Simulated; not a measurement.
## Molecular dynamics of C3H8BN

C3H8BN, SMILES BNCC=C, computed with RKS r2SCAN-d3bj/6-31G*.

The geometry comes from this level: PBE0-D4/def2-TZVP. Figures and captions count atoms from 1; the log counts them from 0 in places.

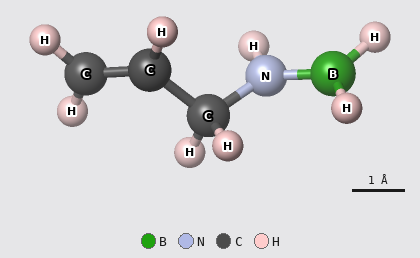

The structure as given in the input (ball-and-stick view, seen on its broad side). Bond lengths as drawn: B–H 1.20 Å, B–N 1.38 Å, C–C 1.32 to 1.50 Å, C–H 1.08 to 1.10 Å, C–N 1.45 Å and H–N 1.01 Å.

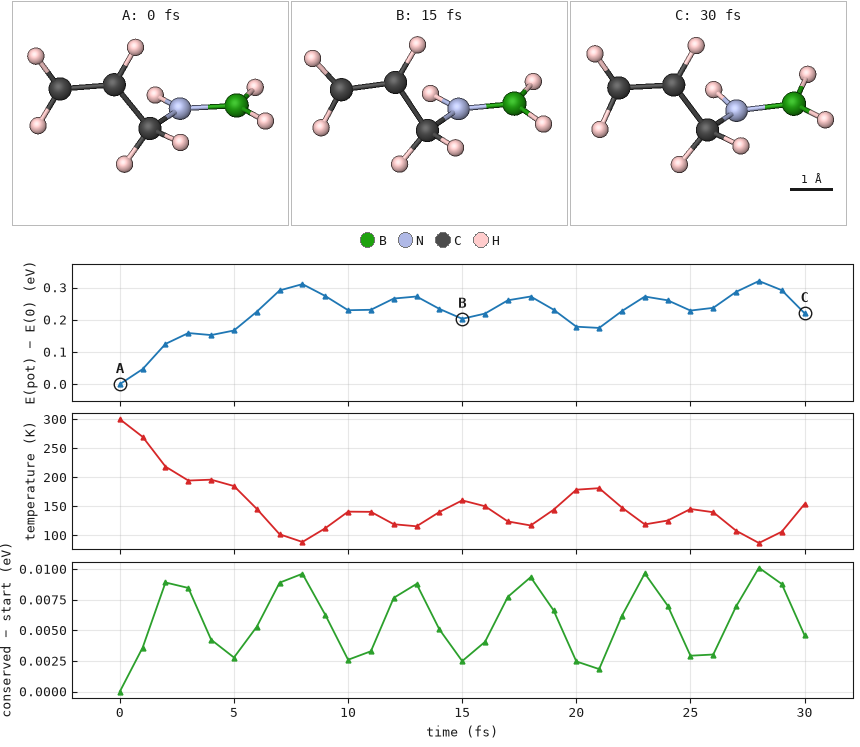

Frames of the molecular dynamics (ball-and-stick, seen at a tilt) above the curves, on which the letters mark them. The trajectory kept here has 31 frames over 30 fs. The temperature starts at 300 K, ranges from 87 to 300 K and averages 137 K over the second half. The potential energy ends 0.220 eV above its first value. The conserved quantity stays within 0.01 eV. After an unweighted best fit of the last frame on the first, the root-mean-square displacement is 0.14 Å, and H6 has moved furthest (0.28 Å).

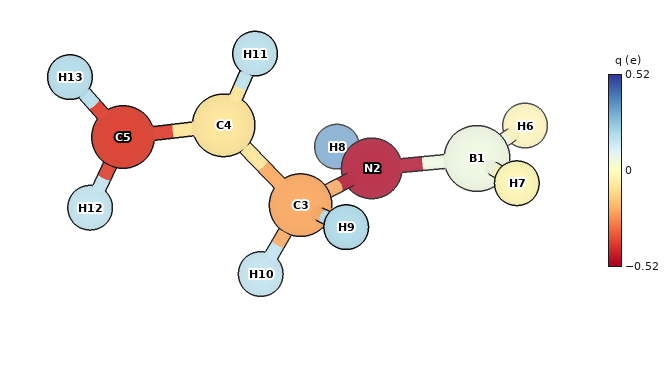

Mulliken charges, as the colour of each atom (ball-and-stick view, seen at a tilt; atoms are numbered from 1 in the order of the input). By element: B +0.06, N −0.50, C −0.39 to −0.08 and H −0.04 to +0.34 e.

The input and output of the run follow.

Input
```yaml
crystal:
  periodic: [false, false, false]
  atoms:
    - {symbol: B, position_ang: [-0.599912, 1.526968, 1.749531]}
    - {symbol: N, position_ang: [-0.715082, 0.463957, 0.870923]}
    - {symbol: C, position_ang: [-0.165351, 0.374673, -0.467584]}
    - {symbol: C, position_ang: [0.814209, -0.747309, -0.599022]}
    - {symbol: C, position_ang: [0.692261, -1.746337, -1.460637]}
    - {symbol: H, position_ang: [-1.101875, 1.438040, 2.832315]}
    - {symbol: H, position_ang: [-0.002149, 2.504634, 1.398599]}
    - {symbol: H, position_ang: [-1.201453, -0.372564, 1.157957]}
    - {symbol: H, position_ang: [0.325050, 1.329635, -0.677049]}
    - {symbol: H, position_ang: [-0.965848, 0.248744, -1.205569]}
    - {symbol: H, position_ang: [1.662407, -0.714180, 0.081623]}
    - {symbol: H, position_ang: [-0.150958, -1.802393, -2.142809]}
    - {symbol: H, position_ang: [1.429002, -2.538568, -1.523479]}
basis:
  gaussian: {orbitals: "6-31G*"}
hamiltonian: {xc: {name: r2SCAN}, dispersion: d3bj}
md: {timestep: 1 fs, n_steps: 30, ensemble: nvt_nose_hoover, temperature: 300, initial_velocities: maxwell_boltzmann, seed: 247}
```

Launched with:
```bash
dft run in.yaml --threads 4 --pin off --events-out ev --progress --plain --max-ram 10444MiB
```

What the program printed
```
Warning: the engine holds no damping parameters fitted to this dispersion correction and functional, so the run takes those fitted to r2scan beside the three-body term, which d3bj leaves out (hamiltonian.dispersion, under Limitations)
Functional definition: r2SCAN
  name "r2SCAN"
  cite "Furness, Kaplan, Ning, Perdew & Sun, J. Phys. Chem. Lett. 11, 8208 (2020) doi:10.1021/acs.jpclett.0c02405"
  cite "Furness, Kaplan, Ning, Perdew & Sun, J. Phys. Chem. Lett. 11, 9248 (2020) doi:10.1021/acs.jpclett.0c03077"
  parent r2scan
  parameter k0 = 0.174
  parameter k1 = 0.065
  parameter a1 = 4.9479
  exchange = r2scan_x(k0 = k0, k1 = k1, a1 = a1)
  correlation = r2scan_c
1174 factors; their error is unknown
mean field evaluation 1: about -5396.6499 eV, gradient 5.6e1 eV
mean field evaluation 2: about -5388.3589 eV, gradient 8.1e1 eV
mean field evaluation 4: about -5404.1057 eV, gradient 4.2e0 eV
mean field evaluation 8: about -5404.1553 eV, gradient 2.1e-1 eV
mean field evaluation 16: about -5404.0628 eV, gradient 4.8e-4 eV
mean field -5404.06282860 eV, -198.5956459457 hartree, gradient 7.5e-5 eV, S^2 0.000000; 0 other end points of the search recorded, 0 dependent functions left out
the calculation of the forces begins
reference -5404.06283631 eV, -198.5956462289 hartree; 19, 19 occupied and 72, 72 virtual orbitals, 1174 factors
md step     0: t =     0.00 fs  T =   300.0 K  F+E_penalty+E_count = -5404.13228270 eV  E_kin = 0.426558 eV  conserved = -5403.70572470 eV  (28 SCF iters)
these checks for a lower state are left out or cut short: starts, cluster_reference, orbital_swaps, neighbouring_geometries, increment
1174 factors; their error is unknown
mean field -5404.01595060 eV, -198.5939232110 hartree, gradient 1.1e-5 eV, S^2 0.000000; 0 other end points of the search recorded, 0 dependent functions left out
the calculation of the forces begins
reference -5404.01595830 eV, -198.5939234940 hartree; 19, 19 occupied and 72, 72 virtual orbitals, 1174 factors
md step     1: t =     1.00 fs  T =   269.6 K  F+E_penalty+E_count = -5404.08548900 eV  E_kin = 0.383357 eV  conserved = -5403.70213258 eV  (31 SCF iters)
[... from here on the SCF iterations and repeated set-up lines of each step are left out, up to the last step ...]
md step     2: t =     2.00 fs  T =   218.4 K  F+E_penalty+E_count = -5404.00733655 eV  E_kin = 0.310525 eV  conserved = -5403.69682068 eV  (32 SCF iters)
md step     3: t =     3.00 fs  T =   194.4 K  F+E_penalty+E_count = -5403.97363876 eV  E_kin = 0.276402 eV  conserved = -5403.69726851 eV  (33 SCF iters)
md step     4: t =     4.00 fs  T =   195.9 K  F+E_penalty+E_count = -5403.97995970 eV  E_kin = 0.278535 eV  conserved = -5403.70149599 eV  (33 SCF iters)
md step     5: t =     5.00 fs  T =   184.9 K  F+E_penalty+E_count = -5403.96573141 eV  E_kin = 0.262913 eV  conserved = -5403.70294844 eV  (33 SCF iters)
md step     6: t =     6.00 fs  T =   145.6 K  F+E_penalty+E_count = -5403.90729279 eV  E_kin = 0.207058 eV  conserved = -5403.70043340 eV  (32 SCF iters)
md step     7: t =     7.00 fs  T =   101.9 K  F+E_penalty+E_count = -5403.84141774 eV  E_kin = 0.144846 eV  conserved = -5403.69683936 eV  (32 SCF iters)
md step     8: t =     8.00 fs  T =    88.6 K  F+E_penalty+E_count = -5403.82175422 eV  E_kin = 0.125984 eV  conserved = -5403.69610898 eV  (33 SCF iters)
md step     9: t =     9.00 fs  T =   112.3 K  F+E_penalty+E_count = -5403.85866055 eV  E_kin = 0.159635 eV  conserved = -5403.69946043 eV  (33 SCF iters)
md step    10: t =    10.00 fs  T =   140.8 K  F+E_penalty+E_count = -5403.90278808 eV  E_kin = 0.200233 eV  conserved = -5403.70313240 eV  (32 SCF iters)
md step    11: t =    11.00 fs  T =   140.5 K  F+E_penalty+E_count = -5403.90144969 eV  E_kin = 0.199772 eV  conserved = -5403.70243597 eV  (32 SCF iters)
md step    12: t =    12.00 fs  T =   119.2 K  F+E_penalty+E_count = -5403.86658404 eV  E_kin = 0.169450 eV  conserved = -5403.69807761 eV  (32 SCF iters)
md step    13: t =    13.00 fs  T =   115.6 K  F+E_penalty+E_count = -5403.86019018 eV  E_kin = 0.164383 eV  conserved = -5403.69693942 eV  (33 SCF iters)
md step    14: t =    14.00 fs  T =   140.2 K  F+E_penalty+E_count = -5403.89862355 eV  E_kin = 0.199332 eV  conserved = -5403.70065228 eV  (33 SCF iters)
md step    15: t =    15.00 fs  T =   160.3 K  F+E_penalty+E_count = -5403.92944260 eV  E_kin = 0.227854 eV  conserved = -5403.70324061 eV  (32 SCF iters)
md step    16: t =    16.00 fs  T =   150.2 K  F+E_penalty+E_count = -5403.91320114 eV  E_kin = 0.213509 eV  conserved = -5403.70166635 eV  (33 SCF iters)
md step    17: t =    17.00 fs  T =   124.0 K  F+E_penalty+E_count = -5403.87201224 eV  E_kin = 0.176296 eV  conserved = -5403.69799432 eV  (51 SCF iters)
md step    18: t =    18.00 fs  T =   117.0 K  F+E_penalty+E_count = -5403.86022121 eV  E_kin = 0.166399 eV  conserved = -5403.69638836 eV  (33 SCF iters)
md step    19: t =    19.00 fs  T =   144.0 K  F+E_penalty+E_count = -5403.90095742 eV  E_kin = 0.204771 eV  conserved = -5403.69908765 eV  (32 SCF iters)
md step    20: t =    20.00 fs  T =   178.6 K  F+E_penalty+E_count = -5403.95390225 eV  E_kin = 0.253974 eV  conserved = -5403.70326818 eV  (32 SCF iters)
md step    21: t =    21.00 fs  T =   181.3 K  F+E_penalty+E_count = -5403.95777521 eV  E_kin = 0.257732 eV  conserved = -5403.70389345 eV  (32 SCF iters)
md step    22: t =    22.00 fs  T =   147.8 K  F+E_penalty+E_count = -5403.90532014 eV  E_kin = 0.210123 eV  conserved = -5403.69953406 eV  (33 SCF iters)
md step    23: t =    23.00 fs  T =   118.9 K  F+E_penalty+E_count = -5403.86034663 eV  E_kin = 0.169014 eV  conserved = -5403.69608383 eV  (33 SCF iters)
md step    24: t =    24.00 fs  T =   125.5 K  F+E_penalty+E_count = -5403.87198616 eV  E_kin = 0.178434 eV  conserved = -5403.69870565 eV  (32 SCF iters)
md step    25: t =    25.00 fs  T =   145.4 K  F+E_penalty+E_count = -5403.90387728 eV  E_kin = 0.206698 eV  conserved = -5403.70280093 eV  (32 SCF iters)
md step    26: t =    26.00 fs  T =   139.8 K  F+E_penalty+E_count = -5403.89539307 eV  E_kin = 0.198827 eV  conserved = -5403.70270262 eV  (33 SCF iters)
md step    27: t =    27.00 fs  T =   108.0 K  F+E_penalty+E_count = -5403.84578392 eV  E_kin = 0.153611 eV  conserved = -5403.69877682 eV  (33 SCF iters)
md step    28: t =    28.00 fs  T =    86.8 K  F+E_penalty+E_count = -5403.81211290 eV  E_kin = 0.123484 eV  conserved = -5403.69561945 eV  (33 SCF iters)
md step    29: t =    29.00 fs  T =   106.3 K  F+E_penalty+E_count = -5403.84067017 eV  E_kin = 0.151115 eV  conserved = -5403.69694823 eV  (33 SCF iters)
these checks for a lower state are left out or cut short: starts, cluster_reference, orbital_swaps, neighbouring_geometries, increment
1174 factors; their error is unknown
mean field -5403.84210420 eV, -198.5875344737 hartree, gradient 1.2e-5 eV, S^2 0.000000; 0 other end points of the search recorded, 0 dependent functions left out
the calculation of the forces begins
reference -5403.84211185 eV, -198.5875347548 hartree; 19, 19 occupied and 72, 72 virtual orbitals, 1174 factors
1174 factors; their error is unknown
mean field evaluation 256: about -5403.9324 eV, gradient 2.9e-4 eV
mean field -5403.84210420 eV, -198.5875344737 hartree, gradient 1.2e-5 eV, S^2 0.000000; 1 other end points of the search recorded, 0 dependent functions left out
the calculation of the forces begins
reference -5403.84211185 eV, -198.5875347548 hartree; 19, 19 occupied and 72, 72 virtual orbitals, 1174 factors
md step    30: t =    30.00 fs  T =   154.0 K  F+E_penalty+E_count = -5403.91209787 eV  E_kin = 0.218923 eV  conserved = -5403.70113670 eV  (51 SCF iters)
Total energy: -5403.91210552 eV, -198.5901069745 hartree
Atom 0 at    -0.560762     1.500226     1.751662 Å, force     0.235034    -0.765273     0.414609 eV/Å
Atom 1 at    -0.743489     0.464402     0.816174 Å, force     0.046028     0.669455     1.496865 eV/Å
Atom 2 at    -0.183761     0.384500    -0.498020 Å, force    -0.293458     0.977536    -1.091259 eV/Å
Atom 3 at     0.817830    -0.715524    -0.580518 Å, force     0.305234    -0.484006     0.742206 eV/Å
Atom 4 at     0.683860    -1.754433    -1.412126 Å, force    -0.188912     1.017649    -0.697423 eV/Å
Atom 5 at    -0.857925     1.194890     2.901315 Å, force    -0.088482     0.465268    -0.478864 eV/Å
Atom 6 at     0.002994     2.526655     1.452659 Å, force    -0.257556    -0.140328    -0.063554 eV/Å
Atom 7 at    -1.065983    -0.411594     1.207219 Å, force    -0.168609    -0.230462    -0.244700 eV/Å
Atom 8 at     0.248264     1.409852    -0.674457 Å, force    -0.221530    -0.865054    -0.217505 eV/Å
Atom 9 at    -0.994141     0.183001    -1.242243 Å, force     0.471887     0.301163     0.162331 eV/Å
Atom 10 at     1.571014    -0.717388     0.234208 Å, force    -0.257572    -0.030332    -0.476152 eV/Å
Atom 11 at    -0.047201    -1.641178    -2.241812 Å, force     0.318807    -0.559380     0.574078 eV/Å
Atom 12 at     1.388371    -2.569659    -1.413233 Å, force     0.099128    -0.356234    -0.120632 eV/Å
Dipole moment:     0.016810    -0.309383    -0.237538 e Å
```

Trajectory as extended XYZ (Å, eV, eV/Å), 8 of the 31 frames kept, from step=0 to step=30
```
13
Properties=species:S:1:pos:R:3:forces:R:3 step=0 time_fs=0.0 energy=-5404.13228 temperature=300.0
B    -0.5999    1.5270    1.7495    0.0207   0.2359   0.2196
N    -0.7151    0.4640    0.8709   -0.0210   0.0394   0.0330
C    -0.1654    0.3747   -0.4676    0.0470   0.0268  -0.1911
C     0.8142   -0.7473   -0.5990    0.1104   0.2495   0.2833
C     0.6923   -1.7463   -1.4606   -0.0458  -0.3504  -0.2886
H    -1.1019    1.4380    2.8323   -0.0368  -0.0184   0.0684
H    -0.0021    2.5046    1.3986    0.0385   0.0531  -0.0347
H    -1.2015   -0.3726    1.1580   -0.1172  -0.2365   0.0494
H     0.3251    1.3296   -0.6770    0.0390   0.1396  -0.0056
H    -0.9658    0.2487   -1.2056   -0.1314  -0.0152  -0.1118
H     1.6624   -0.7142    0.0816    0.1121   0.0257   0.1145
H    -0.1510   -1.8024   -2.1428   -0.1098  -0.0264  -0.1074
H     1.4290   -2.5386   -1.5235    0.0942  -0.1229  -0.0291
13
Properties=species:S:1:pos:R:3:forces:R:3 step=4 time_fs=4.0 energy=-5403.97996 temperature=195.9
B    -0.5793    1.5173    1.7664   -0.8569  -0.3747  -0.2938
N    -0.7067    0.4518    0.8442   -0.3199   0.8143   1.6038
C    -0.1590    0.3778   -0.4939   -0.6869  -0.6840   0.4254
C     0.8025   -0.7533   -0.5650    0.4483   0.6413  -0.3534
C     0.6896   -1.7215   -1.4613    0.8274  -1.2485   0.4545
H    -1.1267    1.4563    2.8740    0.4993  -0.1318  -0.7005
H    -0.0825    2.5236    1.3457    0.2635   0.0468   0.1581
H    -1.2001   -0.3846    1.1534    0.1834   0.0126  -0.2306
H     0.2820    1.3433   -0.7065    0.2697   0.3444  -0.2157
H    -0.9710    0.1684   -1.1963   -0.1370   0.2684  -0.3142
H     1.6307   -0.6794    0.1221    0.4370  -0.1385   0.2513
H    -0.2016   -1.7631   -2.0565   -0.3018  -0.1539  -0.6751
H     1.4212   -2.5601   -1.5079   -0.6262   0.6037  -0.1098
13
Properties=species:S:1:pos:R:3:forces:R:3 step=9 time_fs=9.0 energy=-5403.85866 temperature=112.3
B    -0.5678    1.5000    1.7768   -0.2813   0.1432  -2.0954
N    -0.7007    0.4493    0.8336   -0.2198   1.1024   1.1649
C    -0.1629    0.3742   -0.5206   -0.7251   0.4200   0.4936
C     0.7988   -0.7503   -0.5278    1.1804   0.2387  -0.8254
C     0.6899   -1.7058   -1.4563   -1.4685   0.1477   0.3227
H    -1.0760    1.4474    2.8284   -0.1205  -0.2998   0.7451
H    -0.1320    2.5416    1.3191    0.2323  -0.3200   0.3450
H    -1.1673   -0.4060    1.1083    0.0179  -0.1804   0.0523
H     0.2628    1.3790   -0.7729   -0.1316  -0.7439   0.1296
H    -0.9844    0.1292   -1.2302    0.2964   0.3764   0.1380
H     1.6401   -0.6682    0.1903   -0.3815  -0.2117  -0.4435
H    -0.2591   -1.7404   -2.0486    1.0247   0.0154   0.1215
H     1.3486   -2.5391   -1.5151    0.5765  -0.6879  -0.1484
13
Properties=species:S:1:pos:R:3:forces:R:3 step=13 time_fs=13.0 energy=-5403.86019 temperature=115.6
B    -0.5653    1.4874    1.7581   -0.6537   0.2445   0.0544
N    -0.6994    0.4591    0.8396   -0.4416  -0.2512  -0.3744
C    -0.1761    0.3745   -0.5339   -0.0677  -0.5377   1.5762
C     0.8104   -0.7439   -0.5103   -0.4894  -0.1938  -2.1977
C     0.6763   -1.6956   -1.4464    1.9997  -1.3888   1.4357
H    -1.0324    1.3936    2.8668    0.1861  -0.1736  -0.1233
H    -0.1291    2.5151    1.3500    0.3835   0.2446   0.0091
H    -1.1278   -0.4360    1.0735    0.0428   0.2286   0.3046
H     0.2399    1.3188   -0.8138    0.5512   0.8849  -0.0351
H    -0.9608    0.1560   -1.2472   -0.4969  -0.1168  -0.2451
H     1.6095   -0.6927    0.1930    0.6698  -0.0081   0.5313
H    -0.1794   -1.7221   -2.0516   -1.1777   0.1145  -1.1265
H     1.3498   -2.5903   -1.5417   -0.5061   0.9529   0.1907
13
Properties=species:S:1:pos:R:3:forces:R:3 step=17 time_fs=17.0 energy=-5403.87201 temperature=124.0
B    -0.5709    1.4793    1.7391   -0.1562   0.9864   1.5952
N    -0.7026    0.4668    0.8418   -0.4021  -0.9065  -1.4688
C    -0.1902    0.3716   -0.5304    0.5306   0.8172   0.3005
C     0.8193   -0.7390   -0.5168    0.1436   0.1090  -0.5591
C     0.6779   -1.6999   -1.4240   -1.4499  -0.1157  -1.1393
H    -0.9664    1.3146    2.8945    0.1835   0.0713  -0.6548
H    -0.0742    2.5135    1.3873    0.0514   0.0124  -0.0266
H    -1.0861   -0.4408    1.0841   -0.1396   0.0895   0.3898
H     0.2751    1.3398   -0.8461   -0.2604  -0.4414   0.5333
H    -0.9874    0.1738   -1.2818    0.2245  -0.0783   0.4933
H     1.6382   -0.7210    0.2388   -0.6189   0.0639  -0.5636
H    -0.1920   -1.6862   -2.1614    1.0996   0.1308   0.9927
H     1.3089   -2.5450   -1.5451    0.7938  -0.7387   0.1074
13
Properties=species:S:1:pos:R:3:forces:R:3 step=21 time_fs=21.0 energy=-5403.95777 temperature=181.3
B    -0.5780    1.4841    1.7389    0.8667   0.8330   0.1155
N    -0.7103    0.4658    0.8298   -0.4036  -0.3053  -0.4083
C    -0.1978    0.3765   -0.5213    0.7970   0.1177   0.1447
C     0.8279   -0.7330   -0.5326   -0.7581   0.1926  -0.4755
C     0.6687   -1.7091   -1.4124    1.0679  -1.0140  -0.4775
H    -0.8799    1.2427    2.8477   -0.3872   0.0765   0.6325
H    -0.0120    2.5141    1.4210   -0.3382  -0.2463  -0.0046
H    -1.0627   -0.4311    1.1486   -0.1265   0.0060  -0.0041
H     0.2846    1.3241   -0.8094   -0.2142   0.0781   0.2856
H    -0.9939    0.1784   -1.2580    0.0940  -0.0621   0.1281
H     1.6037   -0.7392    0.2262    0.0930   0.1376   0.1058
H    -0.0926   -1.6335   -2.1674   -0.5249  -0.0832  -0.2733
H     1.3508   -2.5639   -1.5272   -0.1660   0.2695   0.2312
13
Properties=species:S:1:pos:R:3:forces:R:3 step=26 time_fs=26.0 energy=-5403.89539 temperature=139.8
B    -0.5724    1.5013    1.7436    0.3314  -1.2637   0.3937
N    -0.7265    0.4608    0.8122   -0.3236   0.7850   1.7212
C    -0.1939    0.3824   -0.5066    0.5097  -0.1981  -0.2845
C     0.8257   -0.7226   -0.5606   -0.2820  -0.0862   0.3823
C     0.6737   -1.7358   -1.4061   -0.0272   0.4456  -1.1246
H    -0.8424    1.1785    2.8837   -0.2315   0.4610  -0.2480
H     0.0081    2.4899    1.4551   -0.0515   0.4868  -0.2152
H    -1.0558   -0.4102    1.2165   -0.0975  -0.1543  -0.4125
H     0.2681    1.3490   -0.7179   -0.0612   0.2181  -0.2027
H    -0.9951    0.1717   -1.2206    0.0073   0.1175  -0.3592
H     1.5816   -0.7351    0.2344   -0.0845   0.0835  -0.1685
H    -0.0617   -1.5899   -2.2268    0.2935  -0.6009   0.5569
H     1.3783   -2.5533   -1.4648    0.0170  -0.2943  -0.0390
13
Properties=species:S:1:pos:R:3:forces:R:3 step=30 time_fs=30.0 energy=-5403.91210 temperature=154.0
B    -0.5608    1.5002    1.7517    0.2350  -0.7653   0.4146
N    -0.7435    0.4644    0.8162    0.0460   0.6695   1.4969
C    -0.1838    0.3845   -0.4980   -0.2935   0.9775  -1.0913
C     0.8178   -0.7155   -0.5805    0.3052  -0.4840   0.7422
C     0.6839   -1.7544   -1.4121   -0.1889   1.0176  -0.6974
H    -0.8579    1.1949    2.9013   -0.0885   0.4653  -0.4789
H     0.0030    2.5267    1.4527   -0.2576  -0.1403  -0.0636
H    -1.0660   -0.4116    1.2072   -0.1686  -0.2305  -0.2447
H     0.2483    1.4099   -0.6745   -0.2215  -0.8651  -0.2175
H    -0.9941    0.1830   -1.2422    0.4719   0.3012   0.1623
H     1.5710   -0.7174    0.2342   -0.2576  -0.0303  -0.4762
H    -0.0472   -1.6412   -2.2418    0.3188  -0.5594   0.5741
H     1.3884   -2.5697   -1.4132    0.0991  -0.3562  -0.1206
```

Key numbers

| quantity | value |
| --- | --- |
| outcome | finished |
| mean temperature over the second half | 137 K |
| trajectory | 30 steps, 30 fs |
| ensemble | nvt_nose_hoover |
| temperature in the input | 300 K |
| time step | 1 fs |
| potential energy (last step) | −5403.9121 eV |
| mean-field energy (last step) | −5403.8421 eV |
| dispersion energy (last step) | −0.0700 eV |
| SCF solution under orbital rotations (last step) | stable |
| largest force (length of the vector) (last step) | 1.640 eV/Å |
| dipole moment (last step) | 1.88 D |
| hardware | 4 threads of Arm Neoverse V1, 23 GiB of memory available, shared host |
| wall time | 50 s (CPU time 3.1 min) |
| peak memory | 0.54 GiB |

Notes

The program warns: the dispersion correction has no parameters fitted for this combination and takes those fitted for r2SCAN with other terms. So short a trajectory is not equilibrated. The mean temperature stays far from the 300 K of the thermostat over the second half: the run isn't equilibrated.
